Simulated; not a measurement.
**SiO+ (doublet): correlated methods under varied settings**

Aim: run SiO+ (doublet) at one geometry under a spread of methods and options, and see what each costs and gives.

Computed with an electronic-structure code, Gaussian basis. Level: the settings change from run to run.

6 further runs of the same task are left out: 2 that didn't finish, 4 set aside as unsound or not needed.

### 1 The system

The geometry is a PBE0/def2-TZVP stationary point (not a proven minimum) of the parent state, kept for this charge and spin.

2 atoms, charge 1, spin multiplicity 2.

Atoms are counted from 1 here; the program's logs count them from 0.

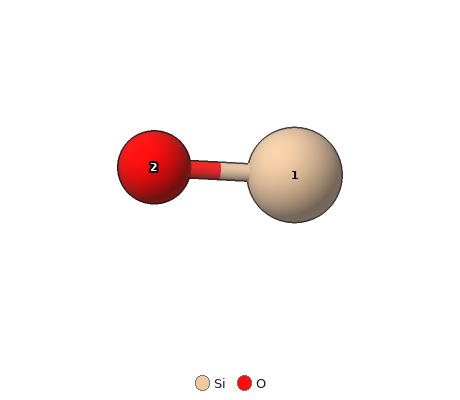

The structure; silicon light orange, oxygen red; atoms are numbered from 1 in the order of the file.

### 2 MRCISD+Q(5,6)/cc-pVDZ

Contents of in.yaml:

```yaml
crystal:
  periodic: [false, false, false]
  atoms:
    - {symbol: Si, position_ang: [0.000000, 0.000000, 0.000000]}
    - {symbol: O, position_ang: [0.000000, 0.000000, 1.508831]}
basis:
  gaussian: {orbitals: cc-pVDZ}
total_charge: 1
magnetization: {spin_polarized: false, initial_magnetization: 1}
correlation: {method: fic_mrcisd_q, electrons: valence, active_space: {window: {electrons: 5, orbitals: 6}, states: [{multiplicity: 2, weights: [1, 1, 1]}, {multiplicity: 4, weights: [1]}], root: 1}}
```

Run with:

```console
$ dft run in.yaml --threads 1 --pin off --events-out ev --progress --plain --max-ram 2176MiB
```

The log of the run, cut to the lines that bear on the results:

```text
Functional definition: HF
  name "HF"
  cite "Fock, Z. Phys. 61, 126 (1930) doi:10.1007/BF01340294"
  parent pbe
[...]
547 factors; integrals over basis functions are off by at most 1.7e-7 eV
[...]
mean field -9889.11523717 eV, -363.4182818831 hartree, gradient 6.5e-7 eV, S^2 0.750000; 13 other end points of the search recorded, 0 dependent functions left out
reference -9889.11523717 eV, -363.4182818831 hartree; 11, 10 occupied and 21, 22 virtual orbitals, 547 factors
state -9890.27527084 eV, -363.4609123340 hartree
state -9890.22775886 eV, -363.4591663011 hartree
state -9889.69014991 eV, -363.4394095366 hartree
contracted CI cycle   1: correlation 0.00000000 eV, 0.0000000000 hartree, residual 2.24e1 eV
contracted CI cycle   2: correlation -4.44368666 eV, -0.1633024729 hartree, residual 3.74e0 eV
contracted CI cycle   3: correlation -4.63422260 eV, -0.1703045392 hartree, residual 1.22e0 eV
contracted CI cycle   4: correlation -4.65546406 eV, -0.1710851485 hartree, residual 3.96e-1 eV
contracted CI cycle   5: correlation -4.65760372 eV, -0.1711637795 hartree, residual 1.28e-1 eV
contracted CI cycle   6: correlation -4.65782648 eV, -0.1711719658 hartree, residual 4.20e-2 eV
contracted CI cycle   7: correlation -4.65785262 eV, -0.1711729264 hartree, residual 1.54e-2 eV
contracted CI cycle   8: correlation -4.65785621 eV, -0.1711730585 hartree, residual 5.72e-3 eV
[...]
contracted CI cycle   8: correlation -5.38839328 eV, -0.1980198006 hartree, residual 2.97e-2 eV
contracted CI cycle   9: correlation -5.38840625 eV, -0.1980202772 hartree, residual 1.07e-2 eV
contracted CI cycle  10: correlation -5.38840779 eV, -0.1980203340 hartree, residual 3.55e-3 eV
contracted CI cycle  11: correlation -5.38840798 eV, -0.1980203408 hartree, residual 1.34e-3 eV
contracted CI cycle  12: correlation -5.38840800 eV, -0.1980203418 hartree, residual 4.98e-4 eV
state -9889.69014991 eV, -363.4394095366 hartree; corrected -9895.88701842 eV, -363.6671402539 hartree
state -9886.49493209 eV, -363.3219874474 hartree
contracted CI cycle   1: correlation 0.00000000 eV, 0.0000000000 hartree, residual 2.21e1 eV
contracted CI cycle   2: correlation -4.23698810 eV, -0.1557064407 hartree, residual 3.59e0 eV
contracted CI cycle   3: correlation -4.41419500 eV, -0.1622186744 hartree, residual 1.22e0 eV
contracted CI cycle   4: correlation -4.44094317 eV, -0.1632016513 hartree, residual 5.03e-1 eV
contracted CI cycle   5: correlation -4.44634226 eV, -0.1634000643 hartree, residual 2.54e-1 eV
contracted CI cycle   6: correlation -4.44747307 eV, -0.1634416209 hartree, residual 1.02e-1 eV
contracted CI cycle   7: correlation -4.44763573 eV, -0.1634475983 hartree, residual 3.29e-2 eV
contracted CI cycle   8: correlation -4.44765124 eV, -0.1634481682 hartree, residual 9.81e-3 eV
contracted CI cycle   9: correlation -4.44765271 eV, -0.1634482224 hartree, residual 3.40e-3 eV
contracted CI cycle  10: correlation -4.44765287 eV, -0.1634482284 hartree, residual 1.05e-3 eV
state -9886.49493209 eV, -363.3219874474 hartree; corrected -9891.21613652 eV, -363.4954885101 hartree
Total energy: -9895.21223335 eV, -363.6423423600 hartree
```

Wall time 4.9 s (1 thread of Intel Xeon 6975P-C, shared host).

From the report: 150 determinants; active occupations (of the averaged states) 1.72, 1.47, 1.44, 0.33, 0.03, 0.01.

### 3 MRCISD+Q(9,7)/6-31G

Contents of in.yaml:

```yaml
crystal:
  periodic: [false, false, false]
  atoms:
    - {symbol: Si, position_ang: [0.000000, 0.000000, 0.000000]}
    - {symbol: O, position_ang: [0.000000, 0.000000, 1.508831]}
basis:
  gaussian: {orbitals: 6-31G}
total_charge: 1
magnetization: {spin_polarized: false, initial_magnetization: 1}
correlation: {method: fic_mrcisd_q, electrons: outside_noble_gas, active_space: {window: {electrons: 9, orbitals: 7}}}
accuracy: high
```

Launched as before.

The log of the run, cut to the lines that bear on the results:

```text
Functional definition: HF
  name "HF"
  cite "Fock, Z. Phys. 61, 126 (1930) doi:10.1007/BF01340294"
  parent pbe
[...]
411 factors; integrals over basis functions are off by at most 3.5e-9 eV
[...]
mean field -9886.52348427 eV, -363.3230367206 hartree, gradient 1.5e-8 eV, S^2 0.750000; 11 other end points of the search recorded, 0 dependent functions left out
reference -9886.52348427 eV, -363.3230367206 hartree; 11, 10 occupied and 11, 12 virtual orbitals, 411 factors
state -9888.74086465 eV, -363.4045239464 hartree
contracted CI cycle   1: correlation 0.00000000 eV, 0.0000000000 hartree, residual 1.43e1 eV
contracted CI cycle   2: correlation -2.51236061 eV, -0.0923275494 hartree, residual 3.33e0 eV
contracted CI cycle   3: correlation -2.66054346 eV, -0.0977731689 hartree, residual 9.04e-1 eV
contracted CI cycle   4: correlation -2.67228935 eV, -0.0982048222 hartree, residual 2.59e-1 eV
contracted CI cycle   5: correlation -2.67309431 eV, -0.0982344040 hartree, residual 7.02e-2 eV
contracted CI cycle   6: correlation -2.67316413 eV, -0.0982369700 hartree, residual 1.70e-2 eV
contracted CI cycle   7: correlation -2.67316817 eV, -0.0982371183 hartree, residual 4.46e-3 eV
contracted CI cycle   8: correlation -2.67316844 eV, -0.0982371282 hartree, residual 1.11e-3 eV
contracted CI cycle   9: correlation -2.67316846 eV, -0.0982371288 hartree, residual 3.14e-4 eV
contracted CI cycle  10: correlation -2.67316846 eV, -0.0982371289 hartree, residual 8.10e-5 eV
contracted CI cycle  11: correlation -2.67316846 eV, -0.0982371289 hartree, residual 2.07e-5 eV
contracted CI cycle  12: correlation -2.67316846 eV, -0.0982371289 hartree, residual 4.57e-6 eV
contracted CI cycle  13: correlation -2.67316846 eV, -0.0982371289 hartree, residual 1.08e-6 eV
state -9888.74086465 eV, -363.4045239464 hartree; corrected -9891.53869629 eV, -363.5073423630 hartree
Total energy: -9891.53869629 eV, -363.5073423630 hartree
```

It took 1.4 s on 1 thread of Intel Xeon 6975P-C, shared host.

From the report: 179 determinants; active occupations 2.00, 1.94, 1.93, 1.93, 1.05, 0.08, 0.08.

### 4 CCSDT/6-31G

Changes to in.yaml since step 3:

```diff
@@ -9,3 +9,5 @@
 magnetization: {spin_polarized: false, initial_magnetization: 1}
-correlation: {method: fic_mrcisd_q, electrons: outside_noble_gas, active_space: {window: {electrons: 9, orbitals: 7}}}
+hamiltonian: {xc: {name: PBE0}}
+correlation: {method: ccsdt, electrons: outside_noble_gas}
 accuracy: high
+scf: {omitted_lower_state_checks: [cluster_reference]}
```

Same command.

The log of the run, cut to the lines that bear on the results:

```text
Functional definition: PBE0
  name "PBE0"
  cite "Adamo & Barone, J. Chem. Phys. 110, 6158 (1999) doi:10.1063/1.478522"
  cite "Perdew, Burke & Ernzerhof, Phys. Rev. Lett. 77, 3865 (1996) doi:10.1103/PhysRevLett.77.3865"
  parent pbe
[...]
411 factors; integrals over basis functions are off by at most 3.5e-9 eV
[...]
mean field -9905.22994752 eV, -364.0104865652 hartree, gradient 4.4e-8 eV, S^2 0.750000; 2 other end points of the search recorded, 0 dependent functions left out
6 core orbitals not correlated: weight in the atoms' cores, before any rotation towards them, 1.000 or more for the frozen orbitals, at most 0.000 for the correlated occupied ones
reference -9885.56060154 eV, -363.2876514331 hartree; 5, 4 occupied and 11, 12 virtual orbitals, 411 factors
second order -6.10043947 eV of doubles, -0.43976492 eV of singles
cycle   1  -4.86065610 eV  change     1.4e0 eV  update   2.0e-1
[...]
cycle  31  -5.93730893 eV  change  -4.8e-10 eV  update  9.3e-10
WARN: these amplitudes may be one of several solutions (largest doubles amplitude 0.11, level shift 0.98 eV)
Total energy: -9891.49791047 eV, -363.5058435119 hartree
Checks for a lower state left out: cluster_reference
```

It took 2 s on 1 thread of Intel Xeon 6975P-C, shared host.

From the report: correlation -5.9373 eV; T1 0.021; largest double amplitude 0.11. The orbitals are Kohn-Sham ones, so correlation energy and T1 don't compare with those on Hartree-Fock orbitals. The report flags that the cluster equations may have other roots.

### 5 CCSD(T)/cc-pVTZ-DK

Contents of in.yaml:

```yaml
crystal:
  periodic: [false, false, false]
  atoms:
    - {symbol: Si, position_ang: [0.000000, 0.000000, 0.000000]}
    - {symbol: O, position_ang: [0.000000, 0.000000, 1.508831]}
basis:
  gaussian: {orbitals: cc-pVTZ-DK}
total_charge: 1
magnetization: {spin_polarized: false, initial_magnetization: 1}
hamiltonian: {xc: {name: B3LYP}}
correlation: {method: ccsd_t, electrons: outside_noble_gas}
accuracy: high
```

The command is unchanged.

The log of the run, cut to the lines that bear on the results:

```text
Functional definition: B3LYP
  name "B3LYP"
  cite "Stephens, Devlin, Chabalowski & Frisch, J. Phys. Chem. 98, 11623 (1994) doi:10.1021/j100096a001"
  cite "Becke, Phys. Rev. A 38, 3098 (1988) doi:10.1103/PhysRevA.38.3098"
  cite "Lee, Yang & Parr, Phys. Rev. B 37, 785 (1988) doi:10.1103/PhysRevB.37.785"
  cite "Vosko, Wilk & Nusair, Can. J. Phys. 58, 1200 (1980) doi:10.1139/p80-159"
[...]
892 factors; integrals over basis functions are off by at most 3.9e-9 eV
[...]
mean field -9932.76097053 eV, -365.0222329997 hartree, gradient 2.2e-9 eV, S^2 0.750000; 2 other end points of the search recorded, 0 dependent functions left out
[...]
6 core orbitals not correlated: weight in the atoms' cores, before any rotation towards them, 1.000 or more for the frozen orbitals, at most 0.000 for the correlated occupied ones
reference -9906.96106728 eV, -364.0741040430 hartree; 5, 4 occupied and 53, 54 virtual orbitals, 892 factors
second order -9.29647685 eV of doubles, -0.50532834 eV of singles
cycle   1  -8.43225749 eV  change     1.0e0 eV  update   1.4e-1
[...]
cycle  26  -9.01729799 eV  change  -3.0e-10 eV  update  9.1e-10
perturbative correction -0.57177016 eV, -0.0210121658 hartree
WARN: these amplitudes may be one of several solutions (largest doubles amplitude 0.08, level shift 1.30 eV)
Total energy: -9916.55013542 eV, -364.4264957976 hartree
Relativity: scalar
```

Run time: 7 s. Hardware: 1 thread of Intel Xeon 6975P-C, shared host; peak memory 0.3 GiB.

From the report: correlation -9.5891 eV; T1 0.020; largest double amplitude 0.08. The orbitals are Kohn-Sham ones, so correlation energy and T1 don't compare with those on Hartree-Fock orbitals. The report flags that the cluster equations may have other roots.

[end of part 1 of 2]
